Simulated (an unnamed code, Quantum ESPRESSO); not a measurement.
# Pb: phonons from Quantum ESPRESSO and the unnamed code

Lead (Pb) in the cubic space group Fm3̄m. All runs use PBEsol. The cells differ a little: a = 4.944 Å (Quantum ESPRESSO) and a = 4.934 Å (unnamed code).

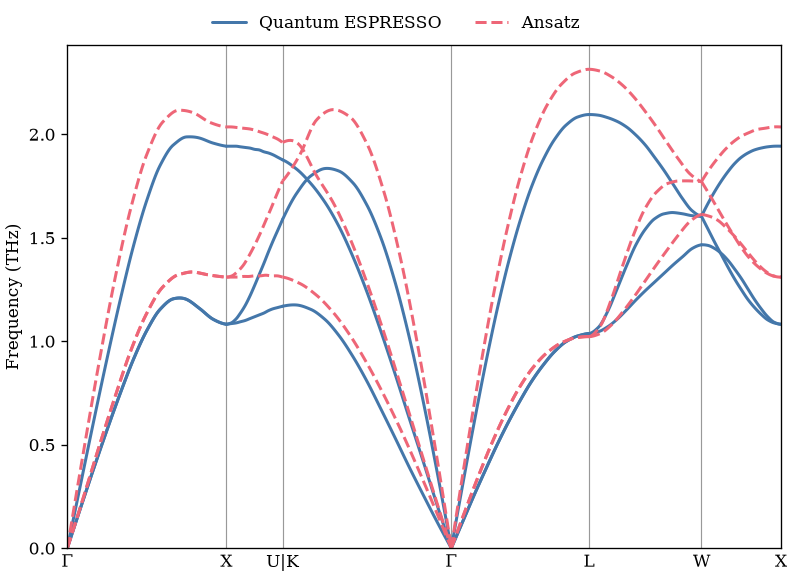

```
branch at W  Quantum ESPRESSO (THz)  unnamed (THz)
          1                    1.47          1.61
          2                    1.60          1.77
          3                    1.60          1.77
```

The programs don't agree on all branches. The largest difference at the labelled points that lie on all the meshes is 0.23 THz, at X between Quantum ESPRESSO and the unnamed code: 9.8 % of the highest frequency. Besides the program, at least the pseudopotentials, the smearing, the cutoffs and the k-point meshes differ between the runs. The plot alone doesn't tell which run is closer to the truth.

Values given without a source come from calculations.

Measured cost of this study's runs, whether or not they are used above (PBEsol, Pb, 1 atom, q-mesh 4×4×4), on shared hosts:

| program | run | k-mesh | cutoff | hardware | wall time |
| --- | --- | --- | --- | --- | --- |
| unnamed code | DFPT phonons | 20×20×20 | 420 eV | 4 threads of Arm Neoverse V2 | 4 min |

Each time is that of one step. Some steps read the files of earlier runs, which need not all be listed here.

[This study's Quantum ESPRESSO runs used version 7.5.]
